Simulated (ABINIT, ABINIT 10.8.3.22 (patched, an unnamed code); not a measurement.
# CsI (Pm-3m): G0W0 on several meshes in ABINIT

How does the mesh move the gap of CsI (Pm-3m)?

Method: LDA and many-body steps on it, plane waves, in ABINIT 10.8.3.22 (patched build).

## 1. Set-up

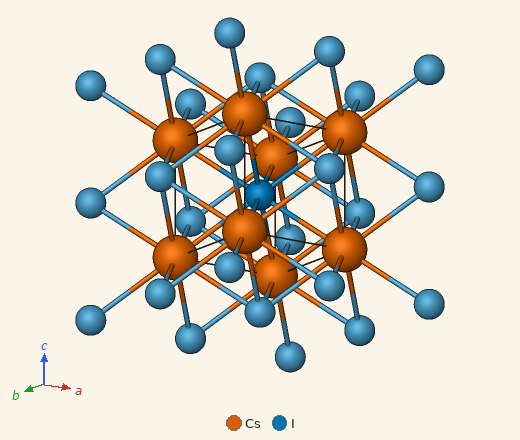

Start, viewed from a free direction; caesium orange, iodine blue. Some periodic images of atoms are drawn too.

The cell and positions come from the Crystallography Open Database and are kept as given unless a step says otherwise. Spin-orbit coupling is left out unless a step names it.

## 2. Empty states on the mesh, 2×2×2 mesh, 178 bands

This step: ABINIT 10.8.3.22 (patched build); DFT, LDA, plane waves, norm-conserving pseudopotentials.

The sums over transitions need many empty states on a uniform mesh; this step solves for them.

Contents of run.abi:

```
acell 3*1.0 Angstrom
rprim 
  4.566700000000 0.000000000000 0.000000000000
  0.000000000000 4.566700000000 0.000000000000
  0.000000000000 0.000000000000 4.566700000000
ntypat 2
znucl 55 53
natom 2
typat 1 2
xred 
  0.000000000000 0.000000000000 0.000000000000
  0.500000000000 0.500000000000 0.500000000000
pp_dirpath "pseudos"
pseudos "Cs.upf, I.upf"
ecut 31
ngkpt 2 2 2
nshiftk 1
shiftk 0 0 0
kptopt 1
chksymbreak 0
iscf -2
irdden 1
istwfk *1
nband 178
nbdbuf 16
tolwfr 1e-09
nstep 60
prtvol 0
indata_prefix "in"
outdata_prefix "out"
tmpdata_prefix "tmp"
```

Started as:

```
$ abinit run.abi > log
```

Numbers of over 12 decimals in the logs are rounded to 6 here.

The log of the run:

```text
.Version 10.8.3.22 of ABINIT. v10.8.2 released Aug 2026.

 Symmetries : space group Pm -3 m (#221); Bravais cP (primitive cubic)
[... echo of the input left out ...]
== DATASET  1 ==================================================================
-   mpi_nproc: 1, omp_nthreads: -1 (-1 if OMP is not activated)

--- !DatasetInfo
iteration_state: {dtset: 1, }
dimensions: {natom: 2, nkpt: 4, mband: 178, nsppol: 1, nspinor: 1, nspden: 1, mpw: 5400, }
cutoff_energies: {ecut:  31.0, pawecutdg:  -1.0, }
[...]
2.68706    2.68706    2.68706    2.72867    2.72867    2.72867    2.73303    2.73303
   2.74243    2.77206    2.77206    2.78217    2.78217    2.78217    2.81595    2.81595
   2.81596    2.88314
 prteigrs : prtvol=0 or 1, do not print more k-points.

== END DATASET(S) ==============================================================
================================================================================

 -outvars: echo values of variables after computation  --------
            nband         178
             nkpt           4
          spgroup         221
 [... the other variables as echoed above ...]

 Calculation completed.
```

It took 2.3 min on 1 MPI rank of Arm Neoverse V1, shared host; peak memory 0.14 GiB.

This step gave:

```
gap                                                           : 3.524 eV
k of the valence top                                          : 0.5, 0.5, 0
k of the conduction bottom                                    : 0, 0, 0
least direct gap                                              : 3.612 eV
k points computed                                             : 4
lowest point of the top converged band, above the valence top : 71.8971 eV
```

On this mesh the gap is 3.524 eV.

The density comes from a self-consistent run that is not shown.

## 3. Screening, 2×2×2 mesh, 71 bands, screening to 114.3 eV

The RPA dielectric matrix is built and inverted for each q.

This step: RPA screening on LDA, plane waves, norm-conserving pseudopotentials.

Changes to run.abi since step 2:

```diff
@@ -20,10 +20,11 @@
 chksymbreak 0
-iscf -2
-irdden 1
 istwfk *1
-nband 178
-nbdbuf 16
-tolwfr 1e-09
-nstep 60
-prtvol 0
+occopt 1
+irdwfk 1
+optdriver 3
+nband 71
+ecuteps 4.2
+inclvkb 2
+awtr 1
+symchi 1
 indata_prefix "in"
```

Started as:

```
$ abinit run.abi > log
```

The log of the run:

```text
.Version 10.8.3.22 of ABINIT. v10.8.2 released Aug 2026.

 Symmetries : space group Pm -3 m (#221); Bravais cP (primitive cubic)
[... echo of the input left out ...]
== DATASET  1 ==================================================================
-   mpi_nproc: 1, omp_nthreads: -1 (-1 if OMP is not activated)

--- !DatasetInfo
iteration_state: {dtset: 1, }
dimensions: {natom: 2, nkpt: 4, mband: 71, nsppol: 1, nspinor: 1, nspden: 1, mpw: 5400, }
cutoff_energies: {ecut:  31.0, pawecutdg:  -1.0, }
electrons: {nelect:   1.60000000E+01, charge:   0.00000000E+00, occopt:   1.00000000E+00, tsmear:   1.00000000E-02, }

 SCREENING: Calculation of the susceptibility and dielectric matrices

 Based on a program developped by R.W. Godby, V. Olevano, G. Onida, and L. Reining.
 Incorporated in ABINIT by V. Olevano, G.-M. Rignanese, and M. Torrent.
.Using double precision arithmetic ; gwpc =  8

[... cell and pseudopotentials left out ...]
--------------------------------------------------------------------------------

 ==== K-mesh for the wavefunctions ====
 Number of points in the irreducible wedge :     4
[... list of points left out ...]
 Together with 48 symmetry operations and time-reversal symmetry
 yields     8 points in the full Brillouin Zone.

 ==== Q-mesh for the screening function ====
 Number of points in the irreducible wedge :     4
[... list of points left out ...]
 Together with 48 symmetry operations and time-reversal symmetry
 yields     8 points in the full Brillouin Zone.

 setmesh: FFT mesh size selected  =    30x   30x   30
          total number of points  =        27000

 vcoul_init : cutoff-mode = AUXILIARY_FUNCTION
 q-points for optical limit:   1
     1)      0.000010    0.000020    0.000030

- screening: taking advantage of time-reversal symmetry
- Maximum band index for partially occupied states nbvw = 8
- Remaining bands to be divided among processors   nbcw = 63
- Number of bands treated by each node ~63

 Number of electrons calculated from density =   16.0000; Expected =   16.0000
 average of density, n =  0.024895
 r_s =    2.1245
 omega_plasma =   15.2200 [eV]

 calculating chi0 at frequencies [eV] :
  1    0.000000E+00    0.000000E+00
  2    0.000000E+00    1.521996E+01

--------------------------------------------------------------------------------
  q-point number  1        q = ( 0.000000, 0.000000, 0.000000) [r.l.u.]
--------------------------------------------------------------------------------
[... chi0 elements left out ...]
 For q-point:  0.000010 0.000020 0.000030
  dielectric constant =   4.1961
  dielectric constant without local fields =   5.0159

  Average fulfillment of the sum rule on Im[epsilon] for q-point    1 :     77.36  [%]
[... wings left out ...]
  q-point number  2        q = ( 0.500000, 0.000000, 0.000000) [r.l.u.]
--------------------------------------------------------------------------------
[... chi0 elements left out ...]
  Average fulfillment of the sum rule on Im[epsilon] for q-point    2 :     89.29  [%]

 [... 2 further q-points ...]
```

Elapsed: 11 s, on 1 MPI rank; peak memory 0.23 GiB.

Numbers from this step:

```
ε∞ with local fields, on this mesh, along the program's q direction : 4.196
the same without local fields                                       : 5.016
plasma frequency                                                    : 15.22 eV
plane waves in the screening matrix                                 : 251
```

Local fields lower ε∞ by 16 %. On a Γ-centred mesh this coarse the value itself is usually too large, while a short band sum pulls it down.

## 4. 2×2×2

The self-energy is evaluated for the states that the input lists, and the levels follow from it, in one-shot runs by the linearised quasiparticle equation.

This step: G0W0 on LDA, plane waves, norm-conserving pseudopotentials.

Changes to run.abi since step 3:

```diff
@@ -23,8 +23,17 @@
 irdwfk 1
-optdriver 3
+optdriver 4
 nband 71
+gwcalctyp 0
+ecutsigx 31
+symsigma 1
+nkptgw 2
+kptgw 
+  0.5000000000 0.5000000000 0.0000000000
+  0.0000000000 0.0000000000 0.0000000000
+bdgw 
+  6 10
+  6 11
 ecuteps 4.2
-inclvkb 2
-awtr 1
-symchi 1
+irdscr 1
+ppmodel 1
 indata_prefix "in"
```

Started as:

```
$ abinit run.abi > log
```

The log of the run:

```text
.Version 10.8.3.22 of ABINIT. v10.8.2 released Aug 2026.

 Symmetries : space group Pm -3 m (#221); Bravais cP (primitive cubic)
[... echo of the input left out ...]
== DATASET  1 ==================================================================
-   mpi_nproc: 1, omp_nthreads: -1 (-1 if OMP is not activated)

--- !DatasetInfo
iteration_state: {dtset: 1, }
dimensions: {natom: 2, nkpt: 4, mband: 71, nsppol: 1, nspinor: 1, nspden: 1, mpw: 5400, }
cutoff_energies: {ecut:  31.0, pawecutdg:  -1.0, }
electrons: {nelect:   1.60000000E+01, charge:   0.00000000E+00, occopt:   1.00000000E+00, tsmear:   1.00000000E-02, }

 SIGMA: Calculation of the GW corrections

 Based on a program developped by R.W. Godby, V. Olevano, G. Onida, and L. Reining.
 Incorporated in ABINIT by V. Olevano, G.-M. Rignanese, and M. Torrent.
.Using double precision arithmetic ; gwpc =  8

[... cell and pseudopotentials left out ...]
--------------------------------------------------------------------------------

 ==== K-mesh for the wavefunctions ====
 Number of points in the irreducible wedge :     4
[... list of points left out ...]
 Together with 48 symmetry operations and time-reversal symmetry
 yields     8 points in the full Brillouin Zone.

 ==== Q-mesh for screening function ====
 Number of points in the irreducible wedge :     4
[... list of points left out ...]
 Together with 48 symmetry operations and time-reversal symmetry
 yields     8 points in the full Brillouin Zone.

 vcoul_init : cutoff-mode = AUXILIARY_FUNCTION
 q-points for optical limit:   1
     1)      0.000010    0.000020    0.000030
 setmesh: FFT mesh size selected  =    45x   45x   45
          total number of points  =        91125

 Number of electrons calculated from density =   16.0000; Expected =   16.0000
 average of density, n =  0.024895
 r_s =    2.1245
 omega_plasma =   15.2200 [eV]

 === KS Band Gaps ===
  >>>> For spin  1
   Minimum direct gap =   3.6119 [eV], located at k-point      :   0.0000  0.0000  0.0000
   Fundamental gap    =   3.5238 [eV], Top of valence bands at :   0.5000  0.5000  0.0000
                                       Bottom of conduction at :   0.0000  0.0000  0.0000
 SIGMA fundamental parameters:
 PLASMON POLE MODEL  1
 number of plane-waves for SigmaX                 5257
 number of plane-waves for SigmaC and W            251
 number of plane-waves for wavefunctions          5257
 number of bands                                    71
 number of independent spin polarizations            1
 number of spinorial components                      1
 number of k-points in IBZ                           4
 number of q-points in IBZ                           4
 number of symmetry operations                      48
 number of k-points in BZ                            8
 number of q-points in BZ                            8
 number of frequencies for dSigma/dE                 9
 frequency step for dSigma/dE [eV]                0.25
 number of omega for Sigma on real axis              0
 max omega for Sigma on real axis  [eV]           0.00
 zcut for avoiding poles [eV]                     0.10

 EPSILON^-1 parameters (SCR file):
 dimension of the eps^-1 matrix on file            251
 dimension of the eps^-1 matrix used               251
 number of plane-waves for wavefunctions          5257
 number of bands                                    71
 number of q-points in IBZ                           4
 number of frequencies                               2
 number of real frequencies                          1
 number of imag frequencies                          1

 matrix elements of self-energy operator (all in [eV])

 Perturbative Calculation

--- !SelfEnergy_ee
iteration_state: {dtset: 1, }
kpoint     : [   0.500,    0.500,    0.000, ]
spin       : 1
KS_gap     :    4.002
QP_gap     :    5.771
Delta_QP_KS:    1.769
data: !SigmaeeData |
     Band     E0 <VxcDFT>   SigX SigC(E0)      Z dSigC/dE  Sig(E)    E-E0       E
        6   0.350 -10.663 -13.698   1.959   0.800  -0.250 -11.524  -0.860  -0.510
        7   0.350 -10.663 -13.698   1.959   0.800  -0.250 -11.524  -0.860  -0.510
        8   1.222 -11.107 -14.121   2.022   0.800  -0.250 -11.901  -0.793   0.428
        9   5.224  -7.252  -2.994  -3.086   0.833  -0.201  -6.276   0.975   6.199
       10   5.954  -7.778  -3.378  -3.080   0.833  -0.201  -6.679   1.099   7.054

--- !SelfEnergy_ee
iteration_state: {dtset: 1, }
kpoint     : [   0.000,    0.000,    0.000, ]
spin       : 1
KS_gap     :    3.612
QP_gap     :    5.452
Delta_QP_KS:    1.840
data: !SigmaeeData |
     Band     E0 <VxcDFT>   SigX SigC(E0)      Z dSigC/dE  Sig(E)    E-E0       E
        6   1.133 -11.097 -14.092   1.998   0.801  -0.249 -11.895  -0.797   0.336
        7   1.133 -11.097 -14.092   1.998   0.801  -0.249 -11.895  -0.797   0.336
        8   1.133 -11.097 -14.092   1.998   0.801  -0.249 -11.895  -0.797   0.336
        9   4.745  -7.332  -2.931  -3.155   0.836  -0.196  -6.290   1.043   5.788
       10   5.209  -7.250  -3.012  -3.063   0.831  -0.203  -6.273   0.977   6.186
       11   5.209  -7.250  -3.012  -3.063   0.831  -0.203  -6.273   0.977   6.186

== END DATASET(S) ==============================================================
================================================================================

 -outvars: echo values of variables after computation  --------
           etotal      0.0000000000E+00
            nband          71
             nkpt           4
          spgroup         221
 [... the other variables as echoed above ...]

 Calculation completed.
```

It took 15 s on 1 MPI rank; peak memory 0.24 GiB.

Numbers from this step:

```
G0W0 gap on the points computed              : 5.36 eV
starting gap on the mesh                     : 3.524 eV
k of the valence top                         : 0.5, 0.5, 0
k of the conduction bottom                   : 0, 0, 0
Z at the valence top                         : 0.8
Z at the conduction bottom                   : 0.836
least direct G0W0 gap on the computed points : 5.452 eV
```

The gap on the mesh goes from 3.52 eV to 5.36 eV, a correction of +1.84 eV.

## 5. Empty states on the mesh, 4×4×4 mesh, 77 bands

This step: DFT, LDA, plane waves, norm-conserving pseudopotentials.

Changes to run.abi since step 4:

```diff
@@ -15,3 +15,3 @@
 ecut 31
-ngkpt 2 2 2
+ngkpt 4 4 4
 nshiftk 1
@@ -20,20 +20,10 @@
 chksymbreak 0
+iscf -2
+irdden 1
 istwfk *1
-occopt 1
-irdwfk 1
-optdriver 4
-nband 71
-gwcalctyp 0
-ecutsigx 31
-symsigma 1
-nkptgw 2
-kptgw 
-  0.5000000000 0.5000000000 0.0000000000
-  0.0000000000 0.0000000000 0.0000000000
-bdgw 
-  6 10
-  6 11
-ecuteps 4.2
-irdscr 1
-ppmodel 1
+nband 77
+nbdbuf 6
+tolwfr 1e-09
+nstep 60
+prtvol 0
 indata_prefix "in"
```

Started as:

```
$ abinit run.abi > log
```

The log of the run:

```text
.Version 10.8.3.22 of ABINIT. v10.8.2 released Aug 2026.

 Symmetries : space group Pm -3 m (#221); Bravais cP (primitive cubic)
[... echo of the input left out ...]
== DATASET  1 ==================================================================
-   mpi_nproc: 1, omp_nthreads: -1 (-1 if OMP is not activated)

--- !DatasetInfo
iteration_state: {dtset: 1, }
dimensions: {natom: 2, nkpt: 10, mband: 77, nsppol: 1, nspinor: 1, nspden: 1, mpw: 5400, }
cutoff_energies: {ecut:  31.0, pawecutdg:  -1.0, }
[...]
1.21049    1.21049    1.23149    1.23149    1.23149    1.25719    1.25719    1.30761
   1.30761    1.30761    1.31971    1.31971    1.31971    1.32429    1.35061    1.43760
   1.43760    1.46820    1.46836    1.46849    1.48482
 prteigrs : prtvol=0 or 1, do not print more k-points.

== END DATASET(S) ==============================================================
================================================================================

 -outvars: echo values of variables after computation  --------
            nband          77
             nkpt          10
          spgroup         221
 [... the other variables as echoed above ...]

 Calculation completed.
```

It took 1.8 min on 1 MPI rank; peak memory 0.13 GiB.

This step gave:

* gap: 3.524 eV
* k of the valence top: 0.5, 0.5, 0
* k of the conduction bottom: 0, 0, 0
* least direct gap: 3.612 eV
* k points computed: 10
* lowest point of the top converged band, above the valence top: 35.53 eV

On this mesh the gap is 3.524 eV.

(Part 1 of 2 ends here.)

[Paths, hosts, dates, memory and timing lines, banners, echoed tables and standing remarks are left out of the program output.]

[Logs are printed without paths, hosts, clocks, repeated set-up lines and the standing remarks that a program may print on its own settings, such as how far it seeks lower states.]

[Runs of the session that timed out or met a known fault of the program may be left out.]

[Hosts, paths, dates, database ids (printed as entryN), source tags and the programs' standing remarks are cut or masked in the printed files.]

[G0W0 gaps are taken among the corrected bands and points alone; a level outside them can change the order at an edge.]

[Where the unnamed code stands beside ABINIT at settings called matched, ABINIT's density can come from a denser mesh and the files from another edition; pairs whose starting gaps differed by over 0.03 eV were left out, so agreement reads better than it is.]
